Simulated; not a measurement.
# V_O-V_Sr in SrO (Fm-3m): charge-transition levels and formation energies

Wanted: the transition levels of a complex in SrO (Fm-3m), from a cell of 54 host atoms with 1 O and 1 Sr taken out.

Program: an electronic-structure code. Level of theory: place-levels on r2SCAN runs: charge-transition levels and formation energies with image-charge correction and potential alignment at the atomic sites; PAW set soft_1. Results are calculated unless marked as measured.

**1. The starting structure**

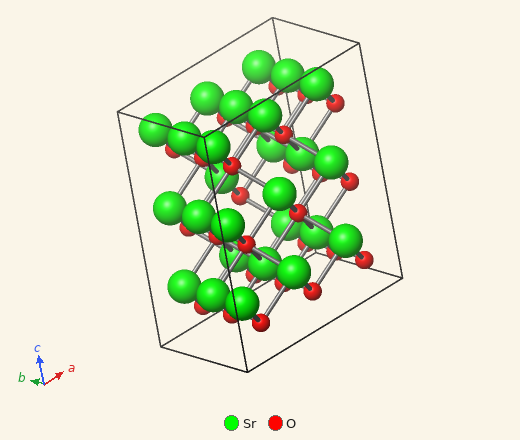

The starting structure, seen slightly off an axis (strontium green, oxygen red).

The cell holds 52 atoms: 26 Sr and 26 O. Its edges and angles: a = 10.947 Å, b = 10.947 Å, c = 10.947 Å, α = 60.0°, β = 60.0°, γ = 60.0°. It derives from SrO (space group Fm-3m). Nearest the centre at fractional (0.583, 0.583, 0.417): O33 at 2.88 Å, O45 at 2.88 Å, Sr30 at 2.88 Å, Sr42 at 2.88 Å, O35 at 2.88 Å, O47 at 2.88 Å, Sr32 at 2.88 Å, Sr44 at 2.88 Å.

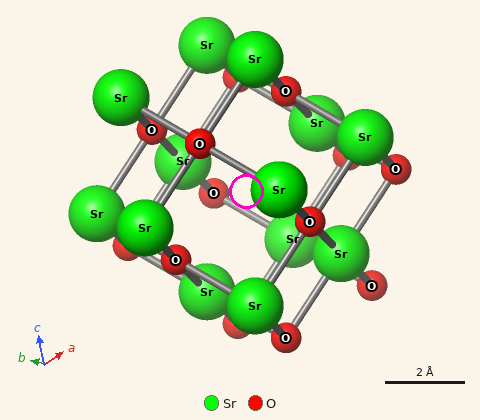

The atoms within 5 Å of the centre. A ring marks the centre wherever it is empty.

Structure file:

```xyz
52
Lattice="0.0000 7.7404 7.7404 7.7404 0.0000 7.7404 7.7404 7.7404 0.0000" Properties=species:S:1:pos:R:3 pbc="T T T"
Sr    2.5801    2.5801    2.5801
O     0.0000    0.0000    0.0000
Sr    5.1603    5.1603    2.5801
O     2.5801    2.5801    0.0000
Sr    7.7404    7.7404    2.5801
O     5.1603    5.1603    0.0000
Sr    5.1603    2.5801    5.1603
O     2.5801    0.0000    2.5801
Sr    7.7404    5.1603    5.1603
O     5.1603    2.5801    2.5801
Sr   10.3205    7.7404    5.1603
O     7.7404    5.1603    2.5801
Sr    7.7404    2.5801    7.7404
O     5.1603    0.0000    5.1603
Sr   10.3205    5.1603    7.7404
O     7.7404    2.5801    5.1603
Sr   12.9007    7.7404    7.7404
O    10.3205    5.1603    5.1603
Sr    2.5801    5.1603    5.1603
O     0.0000    2.5801    2.5801
Sr    5.1603    7.7404    5.1603
O     2.5801    5.1603    2.5801
Sr    7.7404   10.3205    5.1603
O     5.1603    7.7404    2.5801
Sr    5.1603    5.1603    7.7404
O     2.5801    2.5801    5.1603
O     5.1603    5.1603    5.1603
Sr   10.3205   10.3205    7.7404
O     7.7404    7.7404    5.1603
Sr    7.7404    5.1603   10.3205
O     5.1603    2.5801    7.7404
Sr   10.3205    7.7404   10.3205
O     7.7404    5.1603    7.7404
Sr   12.9007   10.3205   10.3205
O    10.3205    7.7404    7.7404
Sr    2.5801    7.7404    7.7404
O     0.0000    5.1603    5.1603
Sr    5.1603   10.3205    7.7404
O     2.5801    7.7404    5.1603
Sr    7.7404   12.9007    7.7404
O     5.1603   10.3205    5.1603
Sr    5.1603    7.7404   10.3205
O     2.5801    5.1603    7.7404
Sr    7.7404   10.3205   10.3205
O     5.1603    7.7404    7.7404
Sr   10.3205   12.9007   10.3205
O     7.7404   10.3205    7.7404
Sr    7.7404    7.7404   12.9007
O     5.1603    5.1603   10.3205
Sr   10.3205   10.3205   12.9007
Sr   12.9007   12.9007   12.9007
O    10.3205   10.3205   10.3205
```

The host's dielectric constants go in as inputs: 3.86 for the electrons alone, 21.43 with the ions, computed on the host (DFPT, PBEsol, on the r2SCAN cell), and a cell off the functional's own equilibrium shifts the ionic part.

The cell's shortest repeat is 10.9 Å.

**2. The runs of each charge state**

A transition level is the Fermi level at which two charge states cost the same, so each charge needs its own total energy, at its own relaxed structure.

Random displacements of about 0.05 Å break the site symmetry at the start, so that the relaxation can reach a distorted minimum if there is one. Forces are taken at one point at (¼, ¼, ¼). The cell holds 1 electron more than the neutral one, with a uniform background that keeps it neutral on the whole. The electron count is odd, so at least one spin is unpaired; this run locks the moment at 1 μB.

The sampling was tested on the host first: at the k-points planned (1x1x1 shifted 0.25 0.25 0.25) its energy lies 0.003 eV an atom from the dense-mesh value, under the bound of 0.02 eV set for this test; that bounds the host's error, not the defect's.

One state's input; the others differ in charge, spin, start and seed, and in occupations where the table says so.

The input, qm1_M1.relax/input.yaml:

```yaml
crystal:
  lattice:
    - [0.0, 2.58013597, 2.58013597]
    - [2.58013597, 0.0, 2.58013597]
    - [2.58013597, 2.58013597, 0.0]
  atoms:
    - { symbol: Sr, position: [0.5, 0.5, 0.5] }
    - { symbol: O, position: [0.0, 0.0, 0.0] }
  supercell: [3, 3, 3]
  defects: [{ vacancy: 51 }, { vacancy: 26 }]
total_charge: -1
basis:
  ecutwfc: 500
  xc_grid: 2
hamiltonian:
  xc: r2scan
  pseudopotentials: { kind: paw, paw: { folder: soft_1 } }
kpoints:
  mp_grid: { grid: [1, 1, 1], shift: [0.25, 0.25, 0.25] }
magnetization:
  spin_polarized: true
  initial_magnetization: 1
  spin_locking: { lock_magnetization: hard }
scf:
  occupations: { method: fixed }
  max_iter: 60
output:
  forces: true
  charged_corrections:
    epsilon: 3.86
    static_epsilon: 21.43
    defect_position: [0.583333, 0.583333, 0.416667]
relax:
  f_tol: 0.02
  max_steps: 80
  random_displacement: { amplitude: 0.05, seed: 7881 }
checkpoint:
  write: "../qm1_M1.relax.run"
  compress: false
  write_wavefunctions: true
  write_every: 100000
```

Command:

```console
$ dft run input.yaml --threads 4 --pin off --max-ram 15073MiB --backend cpu --events-out ev --progress --plain --runs-dir out
```

Defect states can disperse in a cell of this size, so the energy is taken again at a 2×2×2 shifted mesh, on the relaxed structure.

The run of this state that the levels use, under r2SCAN:

The input, qm1_M1.point/input.yaml:

```yaml
crystal:
  checkpoint: "../qm1_M1.relax.run"
  host: checkpoint
total_charge: -1
basis:
  ecutwfc: 500
  xc_grid: 2
hamiltonian:
  xc: r2scan
  pseudopotentials: { kind: paw, paw: { folder: soft_1 } }
kpoints:
  mp_grid: { grid: [2, 2, 2], shift: [0.5, 0.5, 0.5] }
magnetization:
  spin_polarized: true
  initial_magnetization: 1
  spin_locking: { lock_magnetization: hard }
scf:
  occupations: { method: fermi_dirac, width: 0.01 }
  max_iter: 60
output:
  forces: true
  eigenvalues: true
  charged_corrections:
    epsilon: 3.86
    static_epsilon: 21.43
    defect_position: [0.583333, 0.583333, 0.416667]
  eigenstates: { localisation: true }
  populations: true
  efg: {}
checkpoint:
  read: "../qm1_M1.relax.run"
  write: "../qm1_M1.point.run"
  compress: false
  write_wavefunctions: false
  write_every: 100000
```

Relaxations under r2SCAN at one point at (¼, ¼, ¼); times on 4 threads of Arm Neoverse V2, shared host:

```tsv
charge	moment (μB)	occupations	outcome	steps	largest displacement against the far atoms (Å)	time
−1	1	fixed	converged	5	0.22	3.3 min
0	0	fixed	converged	4	0.21	89 s
0	2	fixed	converged	5	0.23	5.1 min
+1	1	fixed	converged	6	0.21	6.1 min
```

Single points under r2SCAN at a 2×2×2 shifted mesh; times on 4 threads of Arm Neoverse V2, shared host:

```tsv
charge	moment (μB)	occupations	outcome	time
−1	1	fermi-dirac	converged	3.8 min
0	0	fermi-dirac	converged	1.9 min
0	2	fermi-dirac	converged	5.8 min
+1	1	fermi-dirac	converged	4.6 min
```

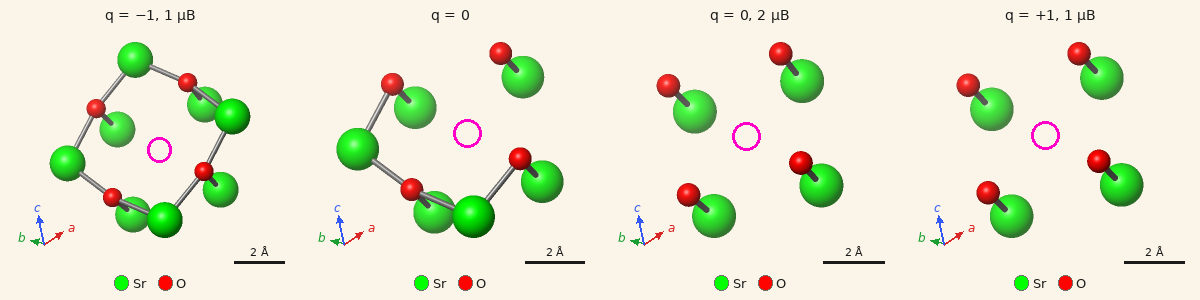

The structures near the centre after relaxation with r2SCAN, by charge. A ring marks the centre wherever it is empty.

Distances (Å) from the ideal centre to the nearest atoms after relaxation with r2SCAN:

```tsv
charge	moment (μB)	1.	2.	3.	4.	5.	6.
−1	1	Sr 2.95	Sr 2.95	Sr 2.96	Sr 2.96	O 3.07	O 3.07
0	0	Sr 3.03	Sr 3.03	Sr 3.04	Sr 3.04	O 3.05	O 3.06
0	2	Sr 2.96	Sr 2.97	Sr 2.97	Sr 2.97	O 3.07	O 3.07
+1	1	Sr 3.05	Sr 3.05	O 3.05	Sr 3.05	O 3.05	Sr 3.05
```

**3. place-levels, r2SCAN**

A charged cell interacts with its images and the background, and its potential has another zero than the host's. place-levels removes the first by a point-charge model, screened by the static dielectric constant since the ions have relaxed around the charge, and the second by comparing potentials at atoms far from the defect.

The host is a run of the defect-free crystal in the same cutoffs, grids and k-points, so that basis and sampling errors cancel in part in the differences. Its band edges come from a run of the primitive cell that searches the zone for them. Chemical potentials are energies per atom of O (O2 molecule) and Sr (fcc), run with the same functional and cutoff.

The input, levels.point.yaml:

```yaml
host:
  run: host.point.run
  levels_from: { run: edges.point.run }
states: [qm1_M1.point.run, q0.point.run, q0_M2.point.run, qp1_M1.point.run]
geometry_from:
  qm1_M1.point.run: qm1_M1.relax.run
  q0.point.run: q0.relax.run
  q0_M2.point.run: q0_M2.relax.run
  qp1_M1.point.run: qp1_M1.relax.run
chemical_potentials:
  O:
    energy: -565.989614
    dataset: <sha256 of the dataset>
  Sr:
    energy: -3555.131429
    dataset: "<sha256 of the dataset>"
epsilon: 3.86
static_epsilon: 21.43
vertical:
  - { from: qm1_M1.point.run, to: qm1_M1.point_neutral.run }
  - { from: qp1_M1.point.run, to: qp1_M1.point_neutral.run }
```

Command:

```console
$ dft place-levels levels.point.yaml -- --threads 4 --pin off --max-ram 15073MiB
```

Numbers of over 12 decimals in the logs are rounded to 6 here.

Output:

```text
[... repeated set-up lines and file paths are left out, and long positions are rounded to six places ...]
(+1/0) 0.086 eV above the valence edge, 3.713 eV under the conduction edge
(0/-1) 2.312 eV above the valence edge, 1.487 eV under the conduction edge
formation energy of charge +1: +9.279 eV with the Fermi level at the valence edge
formation energy of charge 0: +9.366 eV with the Fermi level at the valence edge
formation energy of charge -1: +11.677 eV with the Fermi level at the valence edge
vertical -1 to 0: no energy, since no alignment is typed
  the change from vertical[0].from (qm1_M1.point.run) to vertical[0].to (qm1_M1.point_neutral.run): by its potential at epsilon 3.86 it stands at 0.686 0.685 0.314, with an rms radius of about 1.1 Å (0.6 0.6 0.6 Å across the planes of the cell's vectors); [...]
vertical +1 to 0: no energy, since no alignment is typed
  the change from vertical[1].from (qp1_M1.point.run) to vertical[1].to (qp1_M1.point_neutral.run): by its potential at epsilon 3.86 it stands at 0.496 0.498 0.500, with an rms radius of about 4.7 Å (2.7 2.7 2.7 Å across the planes of the cell's vectors); [...]
  edges by r2scan of host.levels_from (edges.point.run), its mesh sampled to repeats of 32.84 Å (the valence edge +0.086 eV and the conduction edge -0.223 eV from those of the host's own run), gap 3.799 eV; the host is sampled to repeats of 21.89 Å
  the defect's cells are sampled to repeats of 21.89 Å, like sampling
  charge +1: -107308.0626 eV with its correction of -0.425 eV, at epsilon 21.43, aligned at sites: -0.5248 eV, mean over 10 atomic sites at or beyond 5.47 Å from the defect at [0.5833, 0.5833, 0.4167], with -0.000000 for the charge's moments and without [...]
  states[3] (qp1_M1.point.run): levels filled in part (TS 0.003 eV): its energy is of no whole electron's
  charge 0: +0.000 eV for its dipole among its images, +4.856 omitted
  charge -1: -107290.6328 eV with its correction of +0.565 eV, at epsilon 21.43, aligned at sites: -0.4651 eV, mean over 10 atomic sites at or beyond 5.47 Å from the defect at [0.5833, 0.5833, 0.4167], with -0.000000 for the charge's moments and without [...]
  charge 0: states[2] (q0_M2.point.run) stands 2.129 eV higher, with a moment of 2.00 μB against 0.00
  states[2] (q0_M2.point.run): levels filled in part (TS 0.002 eV): its energy is of no whole electron's
  of states[3] (qp1_M1.point.run): it parts from the run at its places by a charge that spreads by about 2.7 Å along one vector (1.5 Å or more is wide), by its potential at epsilon 3.86, taken for that of held ions (one typed too small widens it), where the [...]
  of states[1] (q0.point.run): its alignment with the host at atomic sites is doubtful: the cell is too small to show whether the defect's potential has decayed: take a larger one; [...]
  of states[0] (qm1_M1.point.run): its alignment with the host at atomic sites is doubtful: the cell is too small to show whether the defect's potential has decayed: take a larger one; [...]
  of states[2] (q0_M2.point.run): its alignment with the host at atomic sites is doubtful: the cell is too small to show whether the defect's potential has decayed: take a larger one; [...]
  of vertical[0].from (qm1_M1.point.run): stability_check_not_made
  vertical[1].from (qp1_M1.point.run): levels filled in part (TS 0.003 eV): its energy is of no whole electron's
  of vertical[1].from (qp1_M1.point.run): stability_check_not_made; [...]
```

Run time: 0.36 s. Hardware: 4 threads of Arm Neoverse V2, shared host.

Levels between the charges placed, in eV above the valence top:

```tsv
	gap (eV)	(+1/0)	(0/−1)
r2SCAN	3.80	0.09	2.31
```

Corrections by state:

```tsv
charge	moment (μB)	image terms and alignment (eV)	band filling (eV)	ε used	over the lowest of its charge, as the program ranks them, band filling apart (eV)
+1	1.0	-0.425	-	21.43	0.000
0	0.0	0.000	-	-	0.000
−1	1.0	0.565	-	21.43	0.000
0	2.0	0.000	-	-	2.129
```

The charged structures listed were also run neutral, and place-levels reads from each pair, by the potential or the spins, how wide the charge is by which they differ; that can be the carrier of either run.

```tsv
charge	rms radius (Å)	spread where it is widest against the cell (Å)	wide from (Å)	reading
+1	4.7	2.69	1.55	wide
−1	1.1	0.64	1.55	narrow
```

The neutral runs of these pairs need not share the spin of the lowest neutral state, and very wide values only mean spread over the cell.

From the program's caveats on the states, each cut to its opening words:

- charge +1 (1 μB): it parts from the run at its places by a charge that spreads by about 2.7 Å along one vector (1.5 Å or more is wide), by its potential at epsilon 3.86, taken [...]
- charge +1 (1 μB), 0, −1 (1 μB), 0 (2 μB): its alignment with the host at atomic sites is doubtful: the cell is too small to show whether the defect's potential has decayed: take a larger one
- charge +1 (1 μB): the far atoms show a dipole or second moment of the defect's charge, for which the correction takes or leaves out 8.54 eV: further moments aren't read, and the [...]
- charge +1 (1 μB), −1 (1 μB), 0 (2 μB): flagged: stability check not made
- charge 0: the far atoms show a dipole or second moment of the defect's charge, for which the correction takes or leaves out 4.856 eV: further moments aren't read, and [...]
- charge −1 (1 μB): the far atoms show a dipole or second moment of the defect's charge, for which the correction takes or leaves out 2.453 eV: further moments aren't read, and [...]
- charge 0 (2 μB): the far atoms show a dipole or second moment of the defect's charge, for which the correction takes or leaves out 7.096 eV: further moments aren't read, and [...]
- charge 0 (2 μB): its moments are held at its close (magnetization.spin_locking), by a field of 1.108 eV a Bohr magneton, and its energy and levels are of the state that this [...]

The host's formation energy from the elements is -2.976 eV per atom; it sets how far the chemical potentials can move.

Limit set by the element alone; other compounds of these elements are not counted. Chemical potentials from the elements' reference states: O 0.00 eV, Sr -5.95 eV. Formation energies (O-rich), with the Fermi level at the valence top and at the conduction bottom (gap 3.80 eV):

```tsv
charge	at valence top (eV)	at conduction bottom (eV)	correction included (eV)
+1	3.33	7.13	-0.43
0	3.41	3.41	0.00
−1	5.73	1.93	0.56
```

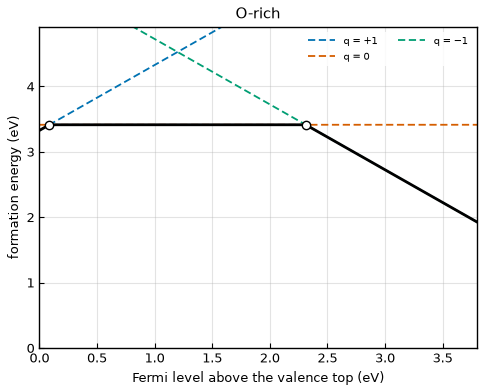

Formation energy against Fermi level; the thick line follows the lowest charge state and circles mark the transition levels.

Limit set by the element alone; other compounds of these elements are not counted. Chemical potentials from the elements' reference states: Sr 0.00 eV, O -5.95 eV. Formation energy by charge state (Sr-rich; gap 3.80 eV):

```tsv
charge	at valence top (eV)	at conduction bottom (eV)	correction included (eV)
+1	3.33	7.13	-0.43
0	3.41	3.41	0.00
−1	5.73	1.93	0.56
```

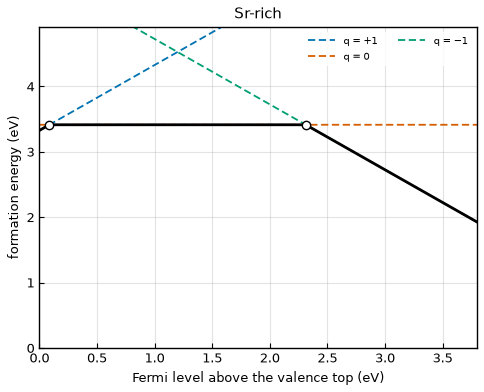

Formation energy against Fermi level; the thick line follows the lowest charge state and circles mark the transition levels.

The charge transition levels (eV, zero at the valence-band top of the host):

```tsv
	conduction bottom	valence top
V_O-V_Sr	3.80	0.00
```

```tsv
	level	energy (eV)
V_O-V_Sr	(+1/0)	0.09
V_O-V_Sr	(0/−1)	2.31
```

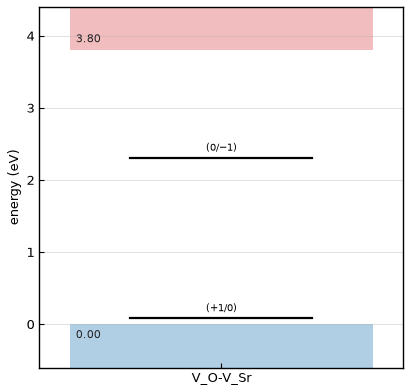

Charge transition levels. Shaded: valence and conduction bands.

**4. Effect of the sampling**

The relaxations' own energies give the levels at their sampling, for comparison.

The input, levels.relax_mesh.yaml:

```yaml
host:
  run: host.relax.run
  levels_from: { run: edges.relax.run }
states: [qm1_M1.relax.run, q0.relax.run, q0_M2.relax.run, qp1_M1.relax.run]
chemical_potentials:
  O:
    energy: -565.989614
    dataset: <sha256 of the dataset>
  Sr:
    energy: -3555.131429
    dataset: "<sha256 of the dataset>"
```

Command:

```console
$ dft place-levels levels.relax_mesh.yaml -- --threads 4 --pin off --max-ram 15073MiB
```

Output:

```text
(+1/0) 0.151 eV above the valence edge, 3.648 eV under the conduction edge
(0/-1) 2.279 eV above the valence edge, 1.519 eV under the conduction edge
formation energy of charge +1: +9.186 eV with the Fermi level at the valence edge
formation energy of charge 0: +9.337 eV with the Fermi level at the valence edge
formation energy of charge -1: +11.616 eV with the Fermi level at the valence edge
  edges by r2scan of host.levels_from (edges.relax.run), its mesh sampled to repeats of 32.84 Å (the valence edge +0.075 eV and the conduction edge -0.477 eV from those of the host's own run), gap 3.799 eV; the host is sampled to repeats of 10.95 Å
[... the lines on each state left out ...]
```

Elapsed: 0.13 s, on 4 threads.

Levels between neighbouring charges, in eV above the valence top:

```tsv
	gap (eV)	(+1/0)	(0/−1)
one point at (¼, ¼, ¼)	3.80	0.15	2.28
a 2×2×2 shifted mesh	3.80	0.09	2.31
```

Going from one point at (¼, ¼, ¼) to a 2×2×2 shifted mesh moves the levels that carry no band-filling term by up to 0.06 eV and formation energies against the elements by up to 0.09 eV.

**5. Results**

| Item | Value |
| --- | --- |
| gap of the host | 3.80 eV (r2SCAN) |
| level (plus 1/0) | 0.09 eV above the valence top |
| level (0/minus 1) | 2.31 eV above the valence top |
| lowest of the charges placed, just above the valence top (0.02 eV) | +1 |
| lowest of the charges placed, just below the conduction bottom (0.02 eV) | −1 |
| lowest formation energy at mid-gap of the charges run, O-rich | 3.41 eV |
| lowest formation energy at mid-gap of the charges run, Sr-rich | 3.41 eV |

**Reading.** Of the charges placed (−1, 0 and +1), the lowest changes at 0.09 eV (+1/0) and 2.31 eV (0/−1) above the valence top, in a gap of 3.80 eV. (+1/0) lies nearer to a band edge than the share of the finite-size correction in it (0.43 eV), and that correction holds for a localised charge alone. (+1/0) lies 0.09 eV from a band edge, less than the doubt on such levels. Charges above +1 and below −1 were not placed, so these runs say nothing of levels that involve them. States placed: +1 at 1 μB; 0 at 0 μB and 2 μB; −1 at 1 μB. Other spin states or structures, where not listed, weren't placed. Going from one point at (¼, ¼, ¼) to a 2×2×2 shifted mesh moves the levels that carry no band-filling term by up to 0.06 eV and formation energies against the elements by up to 0.09 eV. The program doubts the alignment of potentials for at least one state, a sign that the cell is small. What this leaves open: r2SCAN makes the gap too small and tends to spread out bound carriers; where a gas molecule sets a chemical potential or the host's formation energy, its binding is uncorrected.

[Logs are printed without paths, hosts, clocks, repeated set-up lines and the standing remarks that a program may print on its own settings, such as how far it seeks lower states.]

[Hosts, paths, dates, database ids (printed as entryN), source tags and the programs' standing remarks are cut or masked in the printed files.]

[Where a table of states has a column of steps, it counts the stored structures, which are thinned; the runs took as many ionic steps or more.]

[A defect's name tells the site on which it was built; relaxed atoms can leave that site.]

[For some hosts the program warned that the k-mesh of the response run may be too coarse for force constants and the static dielectric constant; such warnings are not shown here.]
